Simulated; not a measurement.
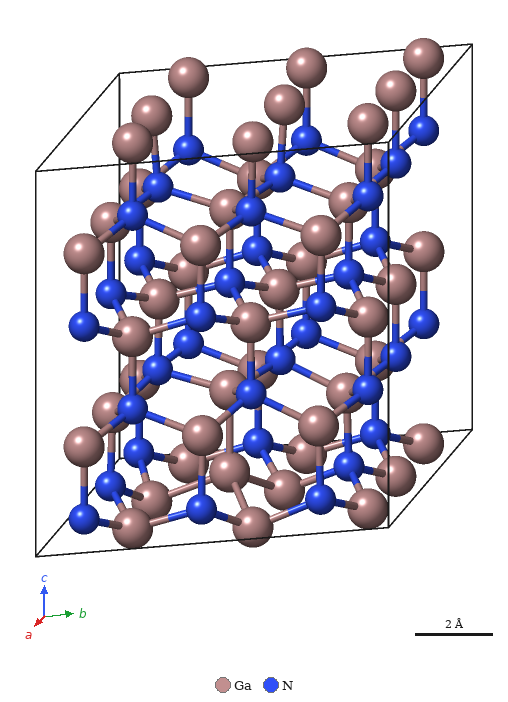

Figure 1. The structure as given in the input (ball-and-stick view of the cell of the calculation, seen slightly off an axis). An atom can appear more than once, as a periodic image. Near neighbours in the periodic cell (some may lie outside the picture): Ga has 1 Ga at 2.23 to 2.29 Å and 3 N at 1.94 to 1.98 Å; Ga has 4 N at 1.93 to 1.99 Å; Ga has 4 Ga at 2.23 to 2.29 Å; N has 4 Ga at 1.93 to 1.99 Å.

Run report: Ga37N35 (charge −2), geometry relaxation (part 1 of 3)

The run: geometry relaxation of Ga37N35 (defect cell, 72 atoms in the cell, total charge −2). Method and program: DFT PBE, scalar-relativistic, plane waves, PAW, no spin polarisation.

The structure derives from a Materials Project entry. It belongs to a series of runs on one base structure; here: Ga on a N site (b), charge -2, atoms relaxed at the host's cell.

Input:
```yaml
crystal:
  lattice:
    - [4.8275562261, -8.3615726598, 0.0]
    - [-9.655112452, -1.0e-10, 0.0]
    - [0.0, 0.0, -10.4863368523]
  atoms:
    - { symbol: Ga, position: [0.5555555556, 0.4444444444, 0.2851062614] }
    - { symbol: Ga, position: [0.5555555556, 0.4444444444, 0.7545706061] }
    - { symbol: Ga, position: [0.2249640093, 0.4462373764, 0.2520993128] }
    - { symbol: Ga, position: [0.2169384364, 0.4420018215, 0.7470151034] }
    - { symbol: Ga, position: [0.8879400337, 0.4462373764, 0.2520993128] }
    - { symbol: Ga, position: [0.8917300518, 0.4420018215, 0.7470151034] }
    - { symbol: Ga, position: [0.5537626236, 0.1120599663, 0.2520993128] }
    - { symbol: Ga, position: [0.5579981785, 0.1082699482, 0.7470151034] }
    - { symbol: Ga, position: [0.2249640093, 0.1120599663, 0.2520993128] }
    - { symbol: Ga, position: [0.2169384364, 0.1082699482, 0.7470151034] }
    - { symbol: Ga, position: [0.8888888889, 0.1111111111, 0.2485310176] }
    - { symbol: Ga, position: [0.8888888889, 0.1111111111, 0.7496952199] }
    - { symbol: Ga, position: [0.5537626236, 0.7750359907, 0.2520993128] }
    - { symbol: Ga, position: [0.5579981785, 0.7830615636, 0.7470151034] }
    - { symbol: Ga, position: [0.2222222222, 0.7777777778, 0.2505336323] }
    - { symbol: Ga, position: [0.2222222222, 0.7777777778, 0.7487891424] }
    - { symbol: Ga, position: [0.8879400337, 0.7750359907, 0.2520993128] }
    - { symbol: Ga, position: [0.8917300518, 0.7830615636, 0.7470151034] }
    - { symbol: Ga, position: [0.4302074721, 0.5697925279, -0.0154877479] }
    - { symbol: Ga, position: [0.4422275507, 0.5577724493, 0.5099097365] }
    - { symbol: Ga, position: [0.1117964839, 0.5569263012, -0.0002960019] }
    - { symbol: Ga, position: [0.1111744431, 0.5556822195, 0.4980302804] }
    - { symbol: Ga, position: [0.8062517225, 0.5697925279, -0.0154877479] }
    - { symbol: Ga, position: [0.7822115653, 0.5577724493, 0.5099097365] }
    - { symbol: Ga, position: [0.4302074721, 0.1937482775, -0.0154877479] }
    - { symbol: Ga, position: [0.4422275507, 0.2177884347, 0.5099097365] }
    - { symbol: Ga, position: [0.1110881605, 0.2222107469, 0.0003149695] }
    - { symbol: Ga, position: [0.1099255217, 0.2216294275, 0.4979336718] }
    - { symbol: Ga, position: [0.7777892531, 0.2222107469, 0.0003149695] }
    - { symbol: Ga, position: [0.7783705725, 0.2216294275, 0.4979336718] }
    - { symbol: Ga, position: [0.4430736988, 0.8882035161, -0.0002960019] }
    - { symbol: Ga, position: [0.4443177805, 0.8888255569, 0.4980302804] }
    - { symbol: Ga, position: [0.1117964839, 0.8882035161, -0.0002960019] }
    - { symbol: Ga, position: [0.1111744431, 0.8888255569, 0.4980302804] }
    - { symbol: Ga, position: [0.7777892531, 0.8889118395, 0.0003149695] }
    - { symbol: Ga, position: [0.7783705725, 0.8900744783, 0.4979336718] }
    - { symbol: Ga, position: [0.5555555556, 0.4444444444, 0.0728857066] }
    - { symbol: "N", position: [0.5555555556, 0.4444444444, 0.5652393165] }
    - { symbol: "N", position: [0.2177767634, 0.4446366209, 0.062562759] }
    - { symbol: "N", position: [0.2175530541, 0.4418414845, 0.5619360667] }
    - { symbol: "N", position: [0.8935265242, 0.4446366209, 0.062562759] }
    - { symbol: "N", position: [0.8909550971, 0.4418414845, 0.5619360667] }
    - { symbol: "N", position: [0.5553633791, 0.1064734758, 0.062562759] }
    - { symbol: "N", position: [0.5581585155, 0.1090449029, 0.5619360667] }
    - { symbol: "N", position: [0.2177767634, 0.1064734758, 0.062562759] }
    - { symbol: "N", position: [0.2175530541, 0.1090449029, 0.5619360667] }
    - { symbol: "N", position: [0.8888888889, 0.1111111111, 0.0611160183] }
    - { symbol: "N", position: [0.8888888889, 0.1111111111, 0.5611962039] }
    - { symbol: "N", position: [0.5553633791, 0.7822232366, 0.062562759] }
    - { symbol: "N", position: [0.5581585155, 0.7824469459, 0.5619360667] }
    - { symbol: "N", position: [0.2222222222, 0.7777777778, 0.062045663] }
    - { symbol: "N", position: [0.2222222222, 0.7777777778, 0.5611432874] }
    - { symbol: "N", position: [0.8935265242, 0.7822232366, 0.062562759] }
    - { symbol: "N", position: [0.8909550971, 0.7824469459, 0.5619360667] }
    - { symbol: "N", position: [0.4398244067, 0.5601755933, 0.3261080569] }
    - { symbol: "N", position: [0.4405078768, 0.5594921232, 0.8002837926] }
    - { symbol: "N", position: [0.1111705038, 0.5556743409, 0.310947593] }
    - { symbol: "N", position: [0.111411252, 0.5561558373, 0.8122427227] }
    - { symbol: "N", position: [0.7870178533, 0.5601755933, 0.3261080569] }
    - { symbol: "N", position: [0.785650913, 0.5594921232, 0.8002837926] }
    - { symbol: "N", position: [0.4398244067, 0.2129821467, 0.3261080569] }
    - { symbol: "N", position: [0.4405078768, 0.214349087, 0.8002837926] }
    - { symbol: "N", position: [0.1114114426, 0.222372388, 0.3098695977] }
    - { symbol: "N", position: [0.1106999852, 0.2220166593, 0.8126328198] }
    - { symbol: "N", position: [0.777627612, 0.222372388, 0.3098695977] }
    - { symbol: "N", position: [0.7779833407, 0.2220166593, 0.8126328198] }
    - { symbol: "N", position: [0.4443256591, 0.8888294962, 0.310947593] }
    - { symbol: "N", position: [0.4438441627, 0.888588748, 0.8122427227] }
    - { symbol: "N", position: [0.1111705038, 0.8888294962, 0.310947593] }
    - { symbol: "N", position: [0.111411252, 0.888588748, 0.8122427227] }
    - { symbol: "N", position: [0.777627612, 0.8885885574, 0.3098695977] }
    - { symbol: "N", position: [0.7779833407, 0.8893000148, 0.8126328198] }
  host:
    lattice:
      - [3.2183708173, 0.0, 0.0]
      - [-1.6091854087, 2.7871908866, 0.0]
      - [0.0, 0.0, 5.2431684262]
    atoms:
      - { symbol: Ga, position: [0.6666666667, 0.3333333333, 0.4991348648] }
      - { symbol: Ga, position: [0.3333333333, 0.6666666667, 0.9991348648] }
      - { symbol: "N", position: [0.6666666667, 0.3333333333, 0.8758651352] }
      - { symbol: "N", position: [0.3333333333, 0.6666666667, 0.3758651352] }
total_charge: -2
basis:
  ecutwfc: 420
  xc_grid: 2
kpoints:
  mp_grid: { grid: [1, 1, 1], shift: [0.0, 0.0, 0.0] }
hamiltonian:
  xc: pbe
scf:
  occupations: { method: gaussian, width: 0.01 }
output:
  forces: true
  stress: false
  eigenvalues: true
  charged_corrections:
    defect_position: [0.55555556, 0.44444444, 0.06206743]
    epsilon: [[10.4928, 0.0, 0.0], [0.0, 10.4928, 0.0], [0.0, 0.0, 11.6882]]
relax:
  adjacent_minimum: "off"
  f_tol: 0.025
  max_steps: 45
```

Hardware: 4 threads of Arm Neoverse V2, 24 GiB of memory available, shared host.

Launch command:
```bash
dft run input.yaml --threads 4 --pin off --max-ram 10240MiB --backend cpu --events-out ev --progress --plain --runs-dir out
```

The program's output:
```
Engine: dft, aarch64-unknown-linux-gnu
Pseudopotentials: kind: paw
Pseudopotential: Ga, paw, valence charge 13, recommended cutoff 420 eV (normal), Ga.paw
Pseudopotential: N, paw, valence charge 5, recommended cutoff 420 eV (normal), N.paw
Functional definition: PBE
  parameter kappa = 0.804
  parameter beta = 0.06672455060314922
  exchange = pbe_x(kappa = kappa, mu = beta*pi^2/3)
  correlation = pbe_c(beta = beta)
Crystal: 72 atoms, lattice volume = 846.582 Å³
Basis set: ecut = 420 eV, 16529 PW (Γ), exchange–correlation on 144×144×144 points (8 copies of the dense FFT grid, shifted against one another)
Bands: 401, of which v1, the nominal top of the filled ones, is band 329 counted from 1 (328 counted from 0)
Symmetry: 6 space group operations
Space group: P3m1 (ITA 156), of the structure as read, at distance tolerance 9.5e-5 Å
k-points: 1
Non-local potential: Ga, projectors of the file, l = 0: 2, l = 1: 2, l = 2: 3, l = 3: 1
Non-local potential: N, projectors of the file, l = 0: 2, l = 1: 2, l = 2: 1
PAW form: soft (Blöchl's): semilocal exchange-correlation on the pseudo side does not see the compensation charge
PAW one-centre angular grid: Ga, 590 points (default); XC on 64 Gauss nodes
PAW one-centre angular grid: N, 110 points (default); XC on 64 Gauss nodes
Initial density: superposition of atomic densities (neutral atoms scaled as one to the charged cell's electrons: chi_scale 0, normalization atom), corrected by the library's trained network
Initial wavefunctions: pseudopotential atomic-orbital guess
Functional: x = pbe(κ = 0.804, μ = 0.2195149727645171), c = pbe(β = 0.06672455060314922)
SCF iter   1: F=—  HF=-153410.081856 eV  |F-HF|=—  |Δ(HF+E_count)|=         —  Δρ=1.51e-2  dr2=1.34e0  ethr=1.77e-3  ⟨swp⟩=6.0  Hψ=1458  notcnv=0  defer=1
preconditioner: auto → Kerker (q_TF=auto, 2.616 Å⁻¹)  [metal: Δε(μ)=0.000 eV  Ē_g=16.058 eV  σ=0.010 eV  W_gap=0.00  n_scr=242 (ndim 8)  ℏωp=32.7 eV  f_vac=0.008  D(μ)=225.68/eV (n_scr^D=4822)]
SCF iter   2: F=—  HF=-153409.688466 eV  |F-HF|=—  |Δ(HF+E_count)|=   3.93e-1  Δρ=5.63e-3  dr2=3.29e-1  ethr=2.04e-4  ⟨swp⟩=2.0  Hψ=749  notcnv=0  defer=66
SCF iter   3: F=—  HF=-153409.585211 eV  |F-HF|=—  |Δ(HF+E_count)|=   1.03e-1  Δρ=2.73e-3  dr2=1.36e-1  ethr=5.00e-5  ⟨swp⟩=2.0  Hψ=625  notcnv=0  defer=66
SCF iter   4: F=—  HF=-153409.562647 eV  |F-HF|=—  |Δ(HF+E_count)|=   2.26e-2  Δρ=1.19e-3  dr2=4.92e-2  ethr=2.06e-5  ⟨swp⟩=2.0  Hψ=635  notcnv=0  defer=66
SCF iter   5: F=—  HF=-153409.558635 eV  |F-HF|=—  |Δ(HF+E_count)|=   4.01e-3  Δρ=4.51e-4  dr2=1.70e-2  ethr=7.48e-6  ⟨swp⟩=2.0  Hψ=635  notcnv=0  defer=66
SCF iter   6: F=—  HF=-153409.557376 eV  |F-HF|=—  |Δ(HF+E_count)|=   1.26e-3  Δρ=4.24e-4  dr2=8.09e-3  ethr=2.58e-6  ⟨swp⟩=2.0  Hψ=635  notcnv=0  defer=66
SCF iter   7: F=—  HF=-153409.555815 eV  |F-HF|=—  |Δ(HF+E_count)|=   1.56e-3  Δρ=2.15e-4  dr2=2.38e-3  ethr=1.23e-6  ⟨swp⟩=2.0  Hψ=697  notcnv=0  defer=66
SCF iter   8: F=—  HF=-153409.555383 eV  |F-HF|=—  |Δ(HF+E_count)|=   4.32e-4  Δρ=1.07e-4  dr2=3.79e-4  ethr=3.62e-7  ⟨swp⟩=2.0  Hψ=630  notcnv=0  defer=66
SCF iter   9: F=—  HF=-153409.555414 eV  |F-HF|=—  |Δ(HF+E_count)|=   3.10e-5  Δρ=8.92e-5  dr2=1.14e-4  ethr=5.76e-8  ⟨swp⟩=2.0  Hψ=783  notcnv=0  defer=66
SCF iter  10: F=—  HF=-153409.555354 eV  |F-HF|=—  |Δ(HF+E_count)|=   6.02e-5  Δρ=3.49e-5  dr2=3.79e-5  ethr=1.73e-8  ⟨swp⟩=2.0  Hψ=664  notcnv=0  defer=66
SCF iter  11: F=-153409.555339 eV  HF=-153409.555351 eV  |F-HF|=1.21e-5  |Δ(HF+E_count)|=   3.01e-6  Δρ=2.07e-5  dr2=1.40e-5  ethr=2.37e-9  ⟨swp⟩=11.0  Hψ=1910  notcnv=0
SCF 1 converged in 11 iterations: F = -153409.555339 eV  dr2 = 1.40e-5
  greatest PAW one-centre occupation: 0.995 electrons in one spin orbital (limit 2), on the Ga atom at site 30 (counted from 0), in its partial waves of l = 2
relax step   1: F+E_penalty+E_count = -153409.55533876 eV  Δ(F+E_penalty+E_count) = +0.000e0 eV  max|allowed force component| = 7.693e-2 eV/Å  Δτ_max = 0.0000 Å  (11 SCF iters, dr2 threshold 1.56e-5 eV, accepted)
Initial density: handed on by an earlier stage of this run
Initial wavefunctions: those handed on with the density
iter 1 solved again at ethr=1.07e-7 eV; its pass at ethr=3.10e-3 eV (dr2=7.03e-4 eV) is discarded
SCF iter   1: F=—  HF=-153409.557678 eV  |F-HF|=—  |Δ(HF+E_count)|=         —  Δρ=4.29e-4  dr2=7.17e-4  ethr=1.07e-7  ⟨swp⟩=2.0  Hψ=1047  notcnv=0  defer=66
preconditioner: auto → Kerker (q_TF=auto, 2.616 Å⁻¹)  [metal: Δε(μ)=0.000 eV  Ē_g=16.350 eV  σ=0.010 eV  W_gap=0.00  n_scr=242 (ndim 8)  ℏωp=32.7 eV  f_vac=0.008  D(μ)=225.68/eV (n_scr^D=4822)]
SCF iter   2: F=—  HF=-153409.557603 eV  |F-HF|=—  |Δ(HF+E_count)|=   7.44e-5  Δρ=2.35e-4  dr2=2.99e-4  ethr=1.07e-7  ⟨swp⟩=1.0  Hψ=335  notcnv=0  defer=66
SCF iter   3: F=—  HF=-153409.557562 eV  |F-HF|=—  |Δ(HF+E_count)|=   4.19e-5  Δρ=4.18e-5  dr2=5.15e-5  ethr=4.54e-8  ⟨swp⟩=2.0  Hψ=630  notcnv=0  defer=66
SCF iter   4: F=—  HF=-153409.557854 eV  |F-HF|=—  |Δ(HF+E_count)|=   2.92e-4  Δρ=2.62e-5  dr2=2.29e-5  ethr=7.83e-9  ⟨swp⟩=2.0  Hψ=651  notcnv=0  defer=66
SCF iter   5: F=—  HF=-153409.557848 eV  |F-HF|=—  |Δ(HF+E_count)|=   5.86e-6  Δρ=1.06e-5  dr2=8.00e-6  ethr=3.48e-9  ⟨swp⟩=2.0  Hψ=633  notcnv=0  defer=66
SCF iter   6: F=—  HF=-153409.557847 eV  |F-HF|=—  |Δ(HF+E_count)|=   9.69e-7  Δρ=5.17e-6  dr2=1.94e-6  ethr=1.22e-9  ⟨swp⟩=2.0  Hψ=484  notcnv=0  defer=66
SCF iter   7: F=—  HF=-153409.557847 eV  |F-HF|=—  |Δ(HF+E_count)|=   1.79e-7  Δρ=4.89e-6  dr2=6.69e-7  ethr=2.95e-10  ⟨swp⟩=2.0  Hψ=630  notcnv=0  defer=66
SCF iter   8: F=—  HF=-153409.557846 eV  |F-HF|=—  |Δ(HF+E_count)|=   1.74e-7  Δρ=2.34e-6  dr2=2.95e-7  ethr=1.02e-10  ⟨swp⟩=2.0  Hψ=651  notcnv=0  defer=66
SCF iter   9: F=-153409.557846 eV  HF=-153409.557846 eV  |F-HF|=6.59e-8  |Δ(HF+E_count)|=   5.17e-8  Δρ=1.16e-6  dr2=7.84e-8  ethr=1.52e-11  ⟨swp⟩=8.0  Hψ=1776  notcnv=0
SCF 2 converged in 9 iterations: F = -153409.557846 eV  dr2 = 7.84e-8
  greatest PAW one-centre occupation: 0.995 electrons in one spin orbital (limit 2), on the Ga atom at site 32 (counted from 0), in its partial waves of l = 2
relax step   2: F+E_penalty+E_count = -153409.55784629 eV  Δ(F+E_penalty+E_count) = -2.508e-3 eV  max|allowed force component| = 2.795e-2 eV/Å  Δτ_max = 0.0081 Å  (9 SCF iters, accepted)
SCF iter   1: F=—  HF=-153409.558152 eV  |F-HF|=—  |Δ(HF+E_count)|=         —  Δρ=2.56e-4  dr2=2.80e-4  ethr=4.42e-7  ⟨swp⟩=3.0  Hψ=809  notcnv=0  defer=66
preconditioner: auto → Kerker (q_TF=auto, 2.616 Å⁻¹)  [metal: Δε(μ)=0.000 eV  Ē_g=16.351 eV  σ=0.010 eV  W_gap=0.00  n_scr=242 (ndim 8)  ℏωp=32.7 eV  f_vac=0.008  D(μ)=225.68/eV (n_scr^D=4822)]
SCF iter   2: F=—  HF=-153409.558131 eV  |F-HF|=—  |Δ(HF+E_count)|=   2.12e-5  Δρ=1.42e-4  dr2=1.22e-4  ethr=4.25e-8  ⟨swp⟩=2.0  Hψ=464  notcnv=0  defer=66
SCF iter   3: F=—  HF=-153409.558108 eV  |F-HF|=—  |Δ(HF+E_count)|=   2.27e-5  Δρ=2.66e-5  dr2=2.30e-5  ethr=1.86e-8  ⟨swp⟩=2.0  Hψ=630  notcnv=0  defer=66
SCF iter   4: F=—  HF=-153409.558410 eV  |F-HF|=—  |Δ(HF+E_count)|=   3.02e-4  Δρ=1.57e-5  dr2=1.04e-5  ethr=3.49e-9  ⟨swp⟩=2.0  Hψ=633  notcnv=0  defer=66
SCF iter   5: F=—  HF=-153409.558408 eV  |F-HF|=—  |Δ(HF+E_count)|=   2.00e-6  Δρ=6.60e-6  dr2=4.03e-6  ethr=1.58e-9  ⟨swp⟩=2.0  Hψ=633  notcnv=0  defer=66
SCF iter   6: F=—  HF=-153409.558408 eV  |F-HF|=—  |Δ(HF+E_count)|=   5.48e-7  Δρ=3.19e-6  dr2=9.45e-7  ethr=6.12e-10  ⟨swp⟩=2.0  Hψ=472  notcnv=0  defer=66
SCF iter   7: F=—  HF=-153409.558408 eV  |F-HF|=—  |Δ(HF+E_count)|=   1.25e-7  Δρ=2.32e-6  dr2=2.47e-7  ethr=1.44e-10  ⟨swp⟩=2.0  Hψ=486  notcnv=0  defer=66
SCF iter   8: F=-153409.558407 eV  HF=-153409.558408 eV  |F-HF|=1.30e-7  |Δ(HF+E_count)|=   2.16e-8  Δρ=2.04e-6  dr2=9.18e-8  ethr=1.52e-11  ⟨swp⟩=9.0  Hψ=1776  notcnv=0
SCF 3 converged in 8 iterations: F = -153409.558407 eV  dr2 = 9.18e-8
relax step   3: F+E_penalty+E_count = -153409.55840746 eV  Δ(F+E_penalty+E_count) = -5.612e-4 eV  max|allowed force component| = 1.205e-2 eV/Å  Δτ_max = 0.0069 Å  (8 SCF iters, accepted)
```

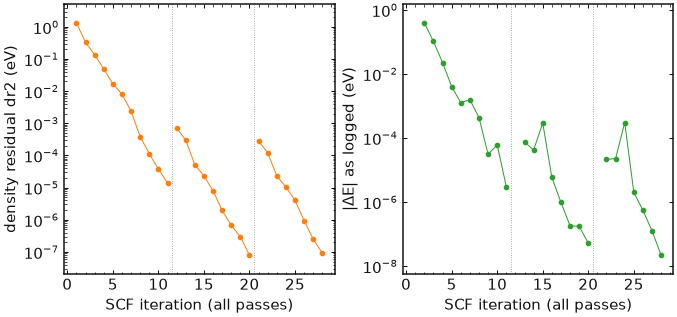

Figure 2. Convergence of the self-consistent field: density residual dr2 and size of the energy change against the SCF iteration. The dotted lines part the SCF passes of the relaxation: geometry steps, rejected trials and re-solves on a re-selected basis. The passes take 11, 9 and 8 iterations.

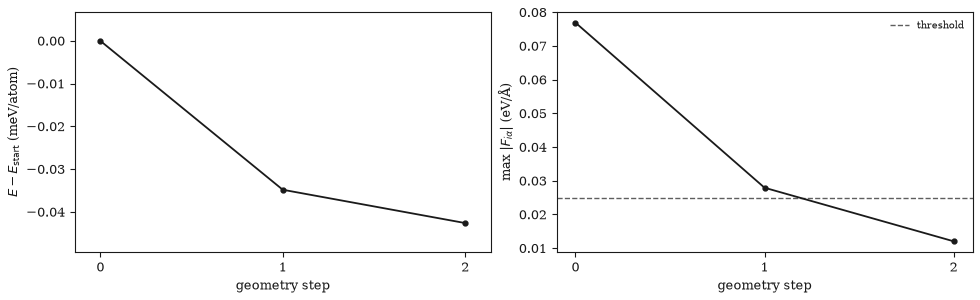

Figure 3. Progress of the relaxation, step by step (the first geometry is step 0 here and step 1 in the log).

Run time: the PBE relaxation behind this (72 atoms in its input) took 35 s (wall time) on 4 threads of Arm Neoverse V2. The machine was shared, and the program was a development build.
